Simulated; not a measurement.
# AsH2(OEt) (C₂H₇AsO): single points with varied inputs

How do the results and run time of AsH2(OEt) (C₂H₇AsO) respond when the settings are drawn wide?

Program: an electronic-structure code, Gaussian basis. Level of theory: the settings change from run to run. These are calculated values, not measurements.

### 1 The molecule

The structure was relaxed beforehand with r2SCAN-D4/def2-SVP.

11 atoms, charge 0, spin multiplicity 1.

Atoms are counted from 1 here; the program's logs count them from 0.

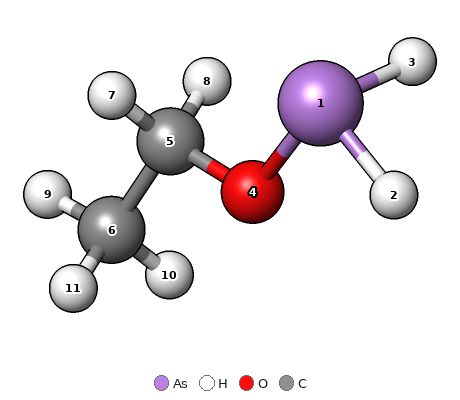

The structure; arsenic purple, hydrogen white, oxygen red, carbon grey; atoms are numbered from 1 in the order of the file.

### 2 r2SCAN0/def2-TZVP

Options: a point charge of 1.00 e beside it.

in.yaml reads:

```yaml
crystal:
  periodic: [false, false, false]
  atoms:
    - {symbol: As, position_ang: [1.482913, 1.800577, 0.450063]}
    - {symbol: H, position_ang: [2.360244, 2.072702, -0.766703]}
    - {symbol: H, position_ang: [0.507829, 2.915624, 0.024600]}
    - {symbol: O, position_ang: [0.640788, 0.408575, -0.355212]}
    - {symbol: C, position_ang: [-0.349197, -0.238219, 0.428800]}
    - {symbol: C, position_ang: [-0.785156, -1.485371, -0.308705]}
    - {symbol: H, position_ang: [0.043447, -0.502396, 1.433567]}
    - {symbol: H, position_ang: [-1.220090, 0.432353, 0.591565]}
    - {symbol: H, position_ang: [-1.568588, -2.016752, 0.253739]}
    - {symbol: H, position_ang: [-1.181902, -1.223048, -1.301279]}
    - {symbol: H, position_ang: [0.069722, -2.164025, -0.450416]}
basis:
  gaussian: {orbitals: def2-TZVP, point_charges: [{charge: 1.00, position_ang: [6.763, -0.057, 0.937]}]}
hamiltonian: {xc: {name: r2SCAN0}}
scf: {omitted_lower_state_checks: [starts]}
output: {forces: true}
```

The run is started by

```console
dft run in.yaml --threads 4 --pin off --events-out ev --progress --plain --max-ram 3916MiB
```

The program printed, cut to the lines that bear on the results:

```text
Functional definition: r2SCAN0
  name "r2SCAN0"
  cite "Bursch, Neugebauer, Ehlert & Grimme, J. Chem. Phys. 156, 134105 (2022) doi:10.1063/5.0086040"
  cite "Furness, Kaplan, Ning, Perdew & Sun, J. Phys. Chem. Lett. 11, 8208 (2020) doi:10.1021/acs.jpclett.0c02405"
  cite "Furness, Kaplan, Ning, Perdew & Sun, J. Phys. Chem. Lett. 11, 9248 (2020) doi:10.1021/acs.jpclett.0c03077"
  parent r2scan
[...]
1242 factors; their error is unknown
[...]
mean field -65074.37615077 eV, -2391.4392145443 hartree, gradient 6.0e-5 eV, S^2 0.000000; 0 other end points of the search recorded, 0 dependent functions left out
[...]
reference -65074.37616039 eV, -2391.4392148978 hartree; 30, 30 occupied and 153, 153 virtual orbitals, 1242 factors
Total energy: -65074.37616039 eV, -2391.4392148978 hartree
Atom 0 at     1.482913     1.800577     0.450063 Å, force    -0.557224    -0.281324    -0.530590 eV/Å
Atom 1 at     2.360244     2.072702    -0.766703 Å, force    -0.056207    -0.032966     0.071262 eV/Å
Atom 2 at     0.507829     2.915624     0.024600 Å, force     0.212901    -0.246220     0.143546 eV/Å
Atom 3 at     0.640788     0.408575    -0.355212 Å, force     0.329003     0.468064     0.428799 eV/Å
Atom 4 at    -0.349197    -0.238219     0.428800 Å, force    -0.333141    -0.001962     0.353482 eV/Å
Atom 5 at    -0.785156    -1.485371    -0.308705 Å, force    -0.029026    -0.148273    -0.158322 eV/Å
Atom 6 at     0.043447    -0.502396     1.433567 Å, force    -0.104265     0.132998    -0.454859 eV/Å
Atom 7 at    -1.220090     0.432353     0.591565 Å, force     0.443151    -0.276908    -0.124993 eV/Å
Atom 8 at    -1.568588    -2.016752     0.253739 Å, force     0.331555     0.238857    -0.220062 eV/Å
Atom 9 at    -1.181902    -1.223048    -1.301279 Å, force     0.150202    -0.107793     0.428470 eV/Å
Atom 10 at     0.069722    -2.164025    -0.450416 Å, force    -0.354817     0.254346     0.067450 eV/Å
Dipole moment:    -0.286798     0.061063     0.124776 e Å
Checks for a lower state left out: starts
```

It took 4.4 s on 4 threads of Arm Neoverse V1, shared host.

Largest force 0.819 eV/Å, dipole 1.53 D.

### 3 PBE0-DH/cc-pVDZ

Set apart from the defaults: charge +1, multiplicity 2, atoms shaken by 0.15 Å.

in.yaml reads:

```yaml
crystal:
  periodic: [false, false, false]
  atoms:
    - {symbol: As, position_ang: [1.362157, 1.938911, 0.417781]}
    - {symbol: H, position_ang: [2.515146, 2.025916, -0.753655]}
    - {symbol: H, position_ang: [0.573326, 3.077853, 0.079249]}
    - {symbol: O, position_ang: [0.575729, 0.557758, -0.174703]}
    - {symbol: C, position_ang: [-0.324035, -0.373437, 0.421339]}
    - {symbol: C, position_ang: [-0.595669, -1.568081, -0.289062]}
    - {symbol: H, position_ang: [-0.282553, -0.390009, 1.486300]}
    - {symbol: H, position_ang: [-1.034640, 0.399729, 0.614475]}
    - {symbol: H, position_ang: [-1.571195, -1.795750, 0.481517]}
    - {symbol: H, position_ang: [-1.319641, -1.549323, -1.428423]}
    - {symbol: H, position_ang: [-0.001978, -2.065263, -0.413326]}
basis:
  gaussian: {orbitals: cc-pVDZ}
total_charge: 1
magnetization: {spin_polarized: true, initial_magnetization: 1}
hamiltonian: {xc: {name: PBE0-DH}}
scf: {omitted_lower_state_checks: [starts]}
output: {forces: true}
```

The command is unchanged.

The program printed, cut to the lines that bear on the results:

```text
Functional definition: PBE0-DH
  name "PBE0-DH"
  cite "Brémond & Adamo, J. Chem. Phys. 135, 024106 (2011) doi:10.1063/1.3604569"
  cite "Perdew, Burke & Ernzerhof, Phys. Rev. Lett. 77, 3865 (1996) doi:10.1103/PhysRevLett.77.3865"
[...]
1019 factors; integrals over basis functions are off by at most 1.3e-3 eV
[...]
mean field -65041.93498698 eV, -2390.2470237645 hartree, gradient 5.3e-6 eV, S^2 0.761427; 0 other end points of the search recorded, 0 dependent functions left out
12 core orbitals not correlated: weight in the atoms' cores, before any rotation towards them, 1.000 or more for the frozen orbitals, at most 0.000 for the correlated occupied ones
reference -65041.93500538 eV, -2390.2470244407 hartree; 18, 17 occupied and 74, 75 virtual orbitals, 1019 factors
second order -20.31675305 eV of doubles, -0.00000000 eV of singles
[...]
Atom 2 at     0.573326     3.077853     0.079249 Å, force    -1.476832     1.568997    -0.165760 eV/Å
Atom 3 at     0.575729     0.557758    -0.174703 Å, force     1.693256    -1.345657    -0.660935 eV/Å
Atom 4 at    -0.324035    -0.373437     0.421339 Å, force    -0.660589     3.970558     0.080477 eV/Å
Atom 5 at    -0.595669    -1.568081    -0.289062 Å, force   -27.949152    16.806732     2.126881 eV/Å
Atom 6 at    -0.282553    -0.390009     1.486300 Å, force     2.099114    -1.224339     1.537019 eV/Å
Atom 7 at    -1.034640     0.399729     0.614475 Å, force    -3.211160    -0.060556    -0.958374 eV/Å
Atom 8 at    -1.571195    -1.795750     0.481517 Å, force     2.910992    -0.907432    -2.180402 eV/Å
Atom 9 at    -1.319641    -1.549323    -1.428423 Å, force     2.649616     0.645626     3.577876 eV/Å
Atom 10 at    -0.001978    -2.065263    -0.413326 Å, force    21.490546   -19.049827    -3.717506 eV/Å
Dipole moment:    -0.086338     0.285161     0.207356 e Å
Checks for a lower state left out: starts
```

Run time: 9 s. Hardware: 4 threads of Arm Neoverse V1, shared host.

Largest force 32.682 eV/Å, ⟨S²⟩ 0.761.

### 4 B2PLYP/STO-3G

Options: charge -1, multiplicity 2.

in.yaml reads:

```yaml
crystal:
  periodic: [false, false, false]
  atoms:
    - {symbol: As, position_ang: [1.482913, 1.800577, 0.450063]}
    - {symbol: H, position_ang: [2.360244, 2.072702, -0.766703]}
    - {symbol: H, position_ang: [0.507829, 2.915624, 0.024600]}
    - {symbol: O, position_ang: [0.640788, 0.408575, -0.355212]}
    - {symbol: C, position_ang: [-0.349197, -0.238219, 0.428800]}
    - {symbol: C, position_ang: [-0.785156, -1.485371, -0.308705]}
    - {symbol: H, position_ang: [0.043447, -0.502396, 1.433567]}
    - {symbol: H, position_ang: [-1.220090, 0.432353, 0.591565]}
    - {symbol: H, position_ang: [-1.568588, -2.016752, 0.253739]}
    - {symbol: H, position_ang: [-1.181902, -1.223048, -1.301279]}
    - {symbol: H, position_ang: [0.069722, -2.164025, -0.450416]}
basis:
  gaussian: {orbitals: STO-3G}
total_charge: -1
magnetization: {spin_polarized: true, initial_magnetization: 1}
hamiltonian: {xc: {name: B2PLYP}}
output: {forces: true}
```

The command is unchanged.

The program printed, cut to the lines that bear on the results:

```text
Functional definition: B2PLYP
  name "B2PLYP"
  cite "Grimme, J. Chem. Phys. 124, 034108 (2006) doi:10.1063/1.2148954"
  cite "Becke, Phys. Rev. A 38, 3098 (1988) doi:10.1103/PhysRevA.38.3098"
  cite "Lee, Yang & Parr, Phys. Rev. B 37, 785 (1988) doi:10.1103/PhysRevB.37.785"
[...]
499 factors; integrals over basis functions are off by at most 2.9e-5 eV
[...]
mean field -64308.45075686 eV, -2363.2919754811 hartree, gradient 4.5e-6 eV, S^2 0.755701; 2 other end points of the search recorded, 0 dependent functions left out
12 core orbitals not correlated: weight in the atoms' cores, before any rotation towards them, 1.000 or more for the frozen orbitals, at most 0.000 for the correlated occupied ones
reference -64308.45087723 eV, -2363.2919799045 hartree; 19, 18 occupied and 9, 10 virtual orbitals, 499 factors
second order -5.78624440 eV of doubles, -0.00000000 eV of singles
[...]
Atom 1 at     2.360244     2.072702    -0.766703 Å, force    -1.012112    -1.335218    -0.147255 eV/Å
Atom 2 at     0.507829     2.915624     0.024600 Å, force     0.152909    -1.161644    -0.000334 eV/Å
Atom 3 at     0.640788     0.408575    -0.355212 Å, force    -2.472036    -5.033785    -5.503557 eV/Å
Atom 4 at    -0.349197    -0.238219     0.428800 Å, force     0.563076     1.114617     0.014687 eV/Å
Atom 5 at    -0.785156    -1.485371    -0.308705 Å, force    -0.688042    -1.132445    -0.241442 eV/Å
Atom 6 at     0.043447    -0.502396     1.433567 Å, force    -0.069163    -0.210485     0.635236 eV/Å
Atom 7 at    -1.220090     0.432353     0.591565 Å, force    -0.718608    -0.068618     0.331309 eV/Å
Atom 8 at    -1.568588    -2.016752     0.253739 Å, force    -0.259190    -0.486547    -0.148250 eV/Å
Atom 9 at    -1.181902    -1.223048    -1.301279 Å, force    -0.069471    -0.112924    -0.019258 eV/Å
Atom 10 at     0.069722    -2.164025    -0.450416 Å, force    -0.077941    -0.070210    -0.014120 eV/Å
Dipole moment:    -0.230576    -0.295101     0.005814 e Å
```

Run time: 2.6 s. Hardware: 4 threads of Arm Neoverse V1, shared host.

Largest force 10.944 eV/Å, ⟨S²⟩ 0.756.

### 5 wB97X-V/def2-TZVP

Set apart from the defaults: multiplicity 3.

in.yaml, as its differences from that of step 4:

```diff
@@ -15,6 +15,4 @@
 basis:
-  gaussian: {orbitals: STO-3G}
-total_charge: -1
-magnetization: {spin_polarized: true, initial_magnetization: 1}
-hamiltonian: {xc: {name: B2PLYP}}
-output: {forces: true}
+  gaussian: {orbitals: def2-TZVP}
+magnetization: {spin_polarized: true, initial_magnetization: 2}
+hamiltonian: {xc: {name: wB97X-V}}
```

Same command.

The program printed, cut to the lines that bear on the results:

```text
Functional definition: wB97X-V
  name "wB97X-V"
  cite "Mardirossian & Head-Gordon, Phys. Chem. Chem. Phys. 16, 9904 (2014) doi:10.1039/C3CP54374A"
  cite "Becke, J. Chem. Phys. 107, 8554 (1997) doi:10.1063/1.475007"
  cite "Vydrov & Van Voorhis, J. Chem. Phys. 133, 244103 (2010) doi:10.1063/1.3521275"
[...]
      + integral(e_c_pw_opposite_spin*poly(b97_u_opposite, cos0, cos1)) + vv10(b, c)
1228 factors; their error is unknown
312 factors; integrals over basis functions are off by at most 9.0e-6 eV
[...]
mean field -65066.36928200 eV, -2391.1449675445 hartree, gradient 5.3e-5 eV, S^2 2.006742; 4 other end points of the search recorded, 0 dependent functions left out
reference -65066.36928057 eV, -2391.1449674918 hartree; 31, 29 occupied and 152, 154 virtual orbitals, 1228 factors
Total energy: -65066.36928057 eV, -2391.1449674918 hartree
```

Wall time 18 s (4 threads of Arm Neoverse V1, shared host); peak memory 0.81 GiB.

⟨S²⟩ 2.007.

### 6 The runs in one table

| level | charge | multiplicity | geometry | functions | energy (eV) | time |
| --- | --- | --- | --- | --- | --- | --- |
| r2SCAN0/def2-TZVP | 0 | 1 | relaxed, point charge | 183 | -65074.376 | 4.4 s |
| PBE0-DH/cc-pVDZ | 1 | 2 | shaken | 104 | -65044.475 | 9 s |
| B2PLYP/STO-3G | -1 | 2 | relaxed | 40 | -64310.013 | 2.6 s |
| wB97X-V/def2-TZVP | 0 | 3 | relaxed | 183 | -65066.369 | 18 s |

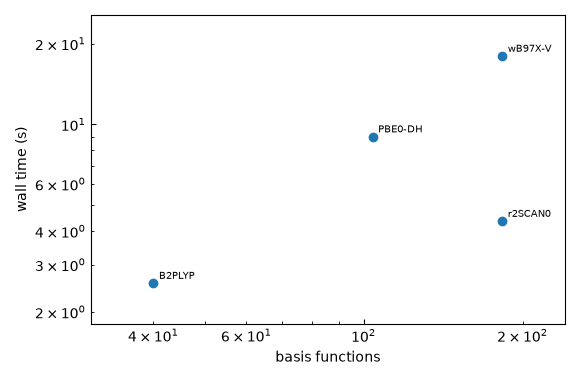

Wall time against the number of basis functions (shared host).

### 7 Summary of results

```
quantity                    value
    runs                        4
quickest     B2PLYP/STO-3G, 2.6 s
 slowest  wB97X-V/def2-TZVP, 18 s
```

What this shows: The runs differ in state or geometry as well as level, so their energies can't be set against each other. wB97X-V/def2-TZVP took 7 times as long as B2PLYP/STO-3G. The jobs differ in tasks and options as well as level.
